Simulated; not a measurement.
# How TlCl (Pm-3m) expands on warming, part 3 of 3

How much does TlCl expand with temperature?

DFT RPBE, scalar-relativistic, plane waves, PAW.

So far. Step 2 (Probe on a coarse mesh): The start is under 3.5 GPa at this level and looks like an insulator or semiconductor on this mesh. Step 5 (Tight relaxation): The residual pressure is -0.0070 GPa, small enough for phonons. The relaxed cell has a = 4.045 Å (conventional setting).

The database entry behind the starting cell differs from later determinations by our own check (0.1 to 0.3 % short, probably kX units), so it need not match the best structure at ambient conditions.

### Step 7. Phonons of the refused cell

The study refused this cell, so its phonons are run alone to see which modes are imaginary.

input.yaml

```yaml
crystal:
  lattice:
    - [4.0454535242, 0.0, 0.0]
    - [0.0, 4.0454535242, 0.0]
    - [0.0, 0.0, 4.0454535242]
  atoms:
    - { symbol: Tl, position: [0.0, 0.0, 0.0] }
    - { symbol: Cl, position: [0.5, 0.5, 0.5] }
kpoints:
  mp_grid: { grid: [6, 6, 6] }
hamiltonian:
  xc: rpbe
scf:
  occupations: { method: fixed }
  lower_state_search: "off"
output:
  eigenvalues: true
phonons:
  method: dfpt
  dielectric: true
  rigid_motions: translations
  qmesh: [2, 2, 2]
  temperatures: { t_max: 1000, t_step: 50 }
  qpath:
    path:
      - [[0.0, 0.0, 0.0], [0.0, 0.5, 0.0], [0.5, 0.5, 0.0], [0.0, 0.0, 0.0], [0.5, 0.5, 0.5], [0.0, 0.5, 0.0]]
      - [[0.5, 0.5, 0.5], [0.5, 0.5, 0.0]]
    npoints: 10
```

Command:

```
$ dft run input.yaml --threads 8 --pin off --max-ram 16384MiB --backend cpu --events-out ev --progress --plain --runs-dir out
```

Numbers of over 12 decimals in the logs are rounded to 6 here.

What it wrote:

```text
[...]
Crystal: 2 atoms, lattice volume = 66.207 Å³
Basis set: ecut = 420 eV, 1309 PW (Γ), exchange–correlation on 60×60×60 points (8 copies of the dense FFT grid, shifted against one another)
Bands: 14, of which v1, the nominal top of the filled ones, is band 10 counted from 1 (9 counted from 0)
Symmetry: 48 space group operations
k-points: 40 of 216 (irreducible under 8 space group operations, time reversal used)
[...]
SCF iter   1: F=—  HF=-12544.424956 eV  |F-HF|=—  |Δ(HF+E_count)|=         —  Δρ=3.58e-3  dr2=1.41e-2  ethr=1.77e-3  ⟨swp⟩=4.1  Hψ=2503  notcnv=0  defer=47
[...]
SCF iter   8: F=-12544.421744 eV  HF=-12544.421744 eV  |F-HF|=1.64e-11  |Δ(HF+E_count)|=   1.27e-9  Δρ=1.19e-7  dr2=6.65e-12  ethr=1.00e-12  ⟨swp⟩=8.1  Hψ=3420  notcnv=0
SCF 1 converged in 8 iterations: F = -12544.421744 eV  dr2 = 6.65e-12
[...]
DFPT response loops at Γ: preconditioner auto → none (the input reference at scf.mixing.eps_inf says where Resta's filter doesn't serve); β = 0.50; Broyden in place of MSR1
── the response to a field inside a basis, on 6×6×6 k-points: an SCF that follows is theirs, and a resumed run solves both again ──
Bands: 11, of which v1, the nominal top of the filled ones, is band 10 counted from 1 (9 counted from 0)
k-points: 10 of 216
[...]
Eigensolver: Dense (10 Hₖ)
SCF iter   1: F=—  HF=-12544.420292 eV  |F-HF|=—  |Δ(HF+E_count)|=         —  Δρ=6.69e-5  dr2=4.42e-7  ethr=1.00e-1
[...]
SCF iter   3: F=-12544.420294 eV  HF=-12544.420294 eV  |F-HF|=9.46e-10  |Δ(HF+E_count)|=   4.40e-7  Δρ=1.00e-6  dr2=5.68e-10  ethr=6.60e-10
SCF 1 converged in 3 iterations: F = -12544.420294 eV  dr2 = 5.68e-10
[...]
WARN: field response: ε∞ stands inside a basis, on 6×6×6 points; the force constants stand on the 6×6×6 k-mesh, whose period is 13.20 times the interband length at k = (0.0000, 0.0000, -0.5000), direct gap 2.589 eV, under 14: take them and everything formed from them as unconverged, and compare with a denser kpoints.mp_grid
NSCF: frozen V_eff on 20 k-points
[...]
DFPT response loops at q = (0, 0, -0.5) (fractional): preconditioner auto → Resta (q_TF=auto, 2.235 Å⁻¹)  ε∞=4.8 (no band partly filled); β = 1.00, the filter's whole step (`scf.mixing.beta` (0.50) is not read by the response loops at its default; to damp them type it under 1.00, their step now; it binds the ground state too); Broyden in place of MSR1
[...]
SCF converged after 8 iterations
Free energy (F): -12544.421744 eV
[...]
Internal energy: -12544.421744 eV  (E = F + TS)
E sigma→0 (E₀):  -12544.421744 eV
Fermi energy:    3.368506 eV
[...]
--- Band table (eV; the first three rows and the last of 40) ---
  k-point 0: bands = [... 6 lower, -0.7919, 2.5156, 2.5156, 2.5156, 10.6644, 10.6644, 10.6644, 11.6893]
  k-point 1: bands = [... 6 lower, -0.8873, 2.5855, 2.5855, 2.6227, 8.9094, 10.4801, 10.4801, 11.8689]
  k-point 2: bands = [... 6 lower, -1.0868, 2.7318, 2.7318, 3.0058, 6.9114, 10.0972, 10.0972, 12.3643]
  k-point 39: bands = [... 6 lower, 1.0120, 2.1026, 2.1026, 2.1026, 6.5515, 6.5515, 6.5515, 15.5931]
--- Phonons (Γ-DFPT): 2 representative perturbations + reference, on 40 of 216 k-points (Σ response iterations 6) ---
  k mesh reduced under 8 symmetry operations, with k and −k counted as one. Each operation leaves every solved perturbation unchanged. A smaller set is not considered because the run solves the response to a homogeneous field
  ASR residual: 7.450e-5 → 0.000e0 eV/Å²; symmetrization residual: 1.461e-6 eV/Å²
  ASR residual per site (eV/Å²): 7.45e-5 3.38e-5
  Γ frequencies (cm⁻¹): -43.33 -43.33 -43.33 0.00 0.00 0.00
  ε∞ (high-frequency dielectric tensor):
        4.391377     0.000000     0.000000
        0.000000     4.391377     0.000000
        0.000000     0.000000     4.391377
  softest optical mode at Γ: -43.33 cm⁻¹; the repairs (sum rule, projections) moved no ω² at Γ by more than (0.57 cm⁻¹)²
  Born effective charges Z* (e; rows j = field, columns β = displacement):
    site 0:
         1.87876   -0.00000    0.00000
        -0.00000    1.87876    0.00000
         0.00000    0.00000    1.87876
    site 1:
        -1.87876    0.00000    0.00000
         0.00000   -1.87876    0.00000
        -0.00000    0.00000   -1.87876
  Z* charge neutrality: 2.080e-3 e pre-enforcement
  solved inside a basis spanned on kpoints, on 6×6×6 k-points, its susceptibility summed on 10×10×10: ε∞ is read to err by 1.2e-2, Z* by 1.5e-2 e (field_mesh: kpoints solves on kpoints); Z* is corrected for what the basis lacks
  optical modes at Γ without the LO–TO term, one row a degenerate level:
      ω (cm⁻¹)  modes    IR ((D/Å)²/amu)
        -43.33      3             8.0868
  optical modes at Γ + LO–TO along q̂ = [1.0000, 0.0000, 0.0000]:
      ω (cm⁻¹)  modes    IR ((D/Å)²/amu)
        -43.33      2             5.3912
        133.78      1             2.6956
  optical modes at Γ + LO–TO along q̂ = [0.0000, 1.0000, 0.0000]:
      ω (cm⁻¹)  modes    IR ((D/Å)²/amu)
        -43.33      2             5.3912
        133.78      1             2.6956
  optical modes at Γ + LO–TO along q̂ = [0.0000, 0.0000, 1.0000]:
      ω (cm⁻¹)  modes    IR ((D/Å)²/amu)
        -43.33      2             5.3912
        133.78      1             2.6956
--- Phonons (arbitrary-q DFPT): 4 irreducible q on the 2×2×2 mesh ---
  q = [0.0000, 0.0000, 0.0000] (star 1, of the zone-centre solve; hermiticity 1.40e-5, symmetrization 7.45e-12): -43.33 -43.33 -43.33 -0.00 0.00 0.00
  q = [0.0000, 0.0000, -0.5000] (star 3, 4 solved perturbations in 208 linear systems a pass and spin channel, the states on 64 of 216 k-point pairs; hermiticity 4.35e-14, symmetrization 4.46e-12): -18.21 -18.21 32.09 32.09 59.40 138.50
[...]
q = [-0.5000, -0.5000, -0.5000] (star 1, 2 solved perturbations on 40 of 216 k-point pairs; hermiticity 2.36e-13, symmetrization 1.32e-11): 32.47 32.47 32.47 99.19 99.19 99.19
  sum rule: each row above includes the acoustic sum rule's correction from the zone centre's row sums; it moved no ω² by more than (0.51 cm⁻¹)²
  mesh force constants: q→R imaginary residual 1.61e-17; ASR residual 7.450e-5 → 0.000e0 eV/Å²; symmetrization residual 8.882e-16 eV/Å²
  interpolated dispersion: 63 rows × 6 modes
  density of states and harmonic sums: on the 16×16×16 q-mesh, interpolated from the force constants of a 2×2×2 supercell (with the dipole–dipole term)
  largest difference from the sums on the solved wave vectors: F 3.35e-1 eV, S 4.30e-4 and C_V 9.50e-5 eV/K
  zero-point energy: 0.015591 eV/cell   skipped modes (ω ≤ 0): 201, of them read as no rigid motion or as one in doubt: 198 (1.146e0 modes/cell left out, lowest -43.33 cm⁻¹)   left out of the sums: 1.91e-1 of the cell's modes: C_V's classical limit lies that fraction below 3 k_B per atom; for a crystal, a wire or a layer, F and S can be off by more, and a phonons.interpolated_qmesh denser along its periods is the remedy for the sampling
```

Elapsed: 12 s, on 8 threads of Arm Neoverse V1, shared host; peak memory 0.58 GiB; 84 s of CPU time.

This step gave:

```
Γ frequencies                : -43.33, -43.33, -43.33, 0, 0, 0 cm⁻¹ (negative: imaginary)
lowest frequency on the path : -43.33 cm⁻¹
point group                  : m-3m
highest frequency            : 138.5 cm⁻¹
```

ε∞:

```
4.39 0.00 0.00
0.00 4.39 0.00
0.00 0.00 4.39
```

Born charge (rows field, columns displacement) (e), principal values of the symmetric part by kind of site:

```csv
atom,atoms with these values,low,middle,high,mean
Tl1,1,1.88,1.88,1.88,1.88
Cl2,1,-1.88,-1.88,-1.88,-1.88
```

In full for Tl1:

```
1.88 0.00 0.00
0.00 1.88 0.00
0.00 0.00 1.88
```

LO-TO term included. Phonon branches along the path, in cm⁻¹:

```csv
point,branch 1,branch 2,branch 3,branch 4,branch 5,branch 6
Γ,-43,-43,0,0,0,134
X,-18,-18,32,32,59,138
M,-33,-23,26,26,70,70
Γ,-43,-43,0,0,0,134
R,32,32,32,99,99,99
X,-18,-18,32,32,59,138
jump to R,32,32,32,99,99,99
M,-33,-23,26,26,70,70
```

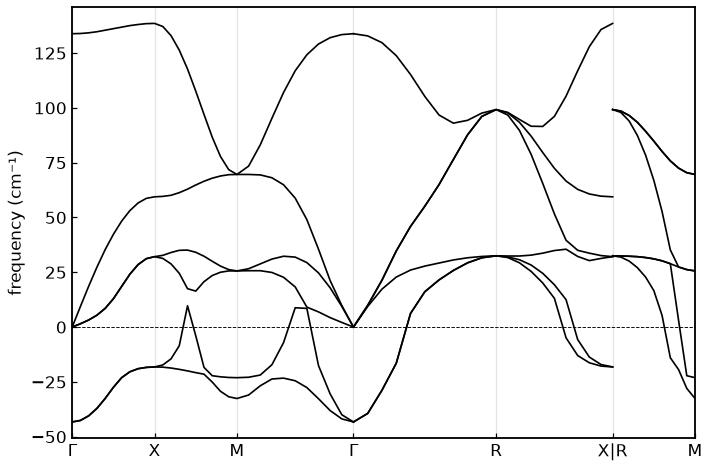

Phonon branches along the path.

The phonon density of states has structure finer than the step of the table below, so its rows give means over 10 cm⁻¹, whole bins alone (the curve runs from -43 to 139 cm⁻¹). Peaks (cm⁻¹: height): -19.0: 0.0883, 31.0: 0.156, 69.0: 0.0501.

Tetrahedra on 16 16 16, mean over bins of 2 cm⁻¹. Table of phonon density of states by wavenumber; means over each step:

```csv
wavenumber (cm⁻¹),phonon density of states (1/cm⁻¹/cell)
-30,0.0112
-20,0.0616
-10,0.0279
0,0.0190
10,0.0357
20,0.0716
30,0.129
40,0.0272
50,0.0191
60,0.0376
70,0.0382
80,0.0201
90,0.0292
100,0.0183
110,0.0154
120,0.0163
130,0.0182
```

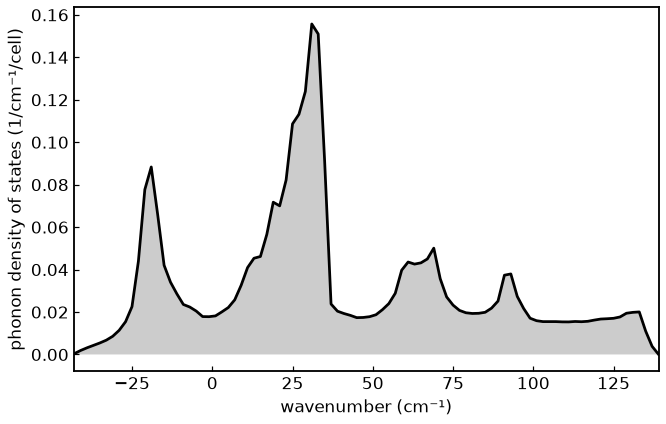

Phonon density of states against wavenumber.

No LO-TO term. The modes at Γ (shares of kinetic energy by element, %) (negative means imaginary):

```csv
mode,frequency (cm⁻¹),symmetry,Tl %,Cl %
1,-43.3,T1u,15,85
2,-43.3,T1u,15,85
3,-43.3,T1u,15,85
4,0.0,T1u,85,15
5,0.0,T1u,85,15
6,0.0,T1u,85,15
```

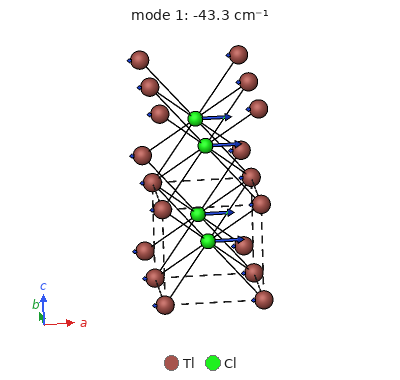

Displacement patterns of mode 1 at Γ; arrows are exaggerated. 1×2×2 cells are drawn. Some periodic images of atoms are drawn too.

The modes has structure finer than the step of the table below, so its rows give means over 10 cm⁻¹, whole bins alone (the curve runs from -53.3 to 153 cm⁻¹). Peaks (cm⁻¹: height): Cl -22.2: 0.0131, 30.9: 0.0498, 47.7: 0.0204, 68.4: 0.0403, 91.7: 0.0386, 117.6: 0.0178, 128.0: 0.0204; Tl -19.7: 0.0651, 30.9: 0.102, 60.6: 0.0150.

Phonopy on the run's constants, 15x15x15 mesh, Gaussian sigma 2.0 cm⁻¹. Modes against wavenumber; means over each step; values in 1/cm⁻¹/cell:

```csv
wavenumber (cm⁻¹),Cl,Tl
-40,0.00225,6.5e-4
-30,0.00711,0.00558
-20,0.00969,0.0514
-10,0.00536,0.0245
0,9.6e-4,0.00763
10,0.00943,0.0316
20,0.0192,0.0515
30,0.0419,0.0860
40,0.0143,0.0136
50,0.0167,0.00512
60,0.0245,0.0119
70,0.0342,0.00419
80,0.0201,7.6e-4
90,0.0281,8.0e-4
100,0.0178,7.7e-4
110,0.0136,8.0e-4
120,0.0150,9.6e-4
130,0.0167,0.00124
140,0.00314,1.5e-4
```

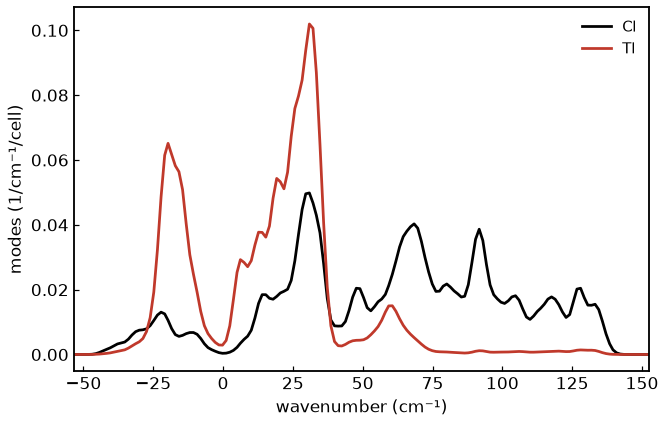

Modes against wavenumber.

The lowest solved frequency is -43.3 cm⁻¹, so the cell is unstable here and gives no valid free energy.

### Step 8. Results

| Quantity | Value |
| --- | --- |
| lowest frequency at the solved wavevectors | -43.3 cm⁻¹ |

What this shows: With imaginary harmonic modes at the relaxed cell the quasi-harmonic free energy is undefined, so no expansion is obtained for this phase at this level. The softest solved mode is 43i cm⁻¹ at q = (0, 0, 0), and 3 of 4 solved wavevectors carry a mode beyond 8i cm⁻¹. The starting cell comes from a crystallographic database, so the instability may belong to the level of theory or to the 0 K harmonic picture and not to the crystal; this functional changes the volume by +17 % against that cell. The log warns that the k-mesh is coarse for the response calculation and asks for a check on a denser one. The PAW files were made for PBE and are used here under another functional, for which the program regenerates the frozen cores. The cell of these runs is 17 % larger in volume than the database cell, so they may describe another state of the crystal than the one measured.

[Logs are printed without paths, hosts, clocks, repeated set-up lines and the standing remarks that a program may print on its own settings, such as how far it seeks lower states.]

[Hosts, paths, dates, database ids (printed as entryN), source tags and the programs' standing remarks are cut or masked in the printed files.]

[A step with changed settings may run another functional than the one named; its input shows which.]
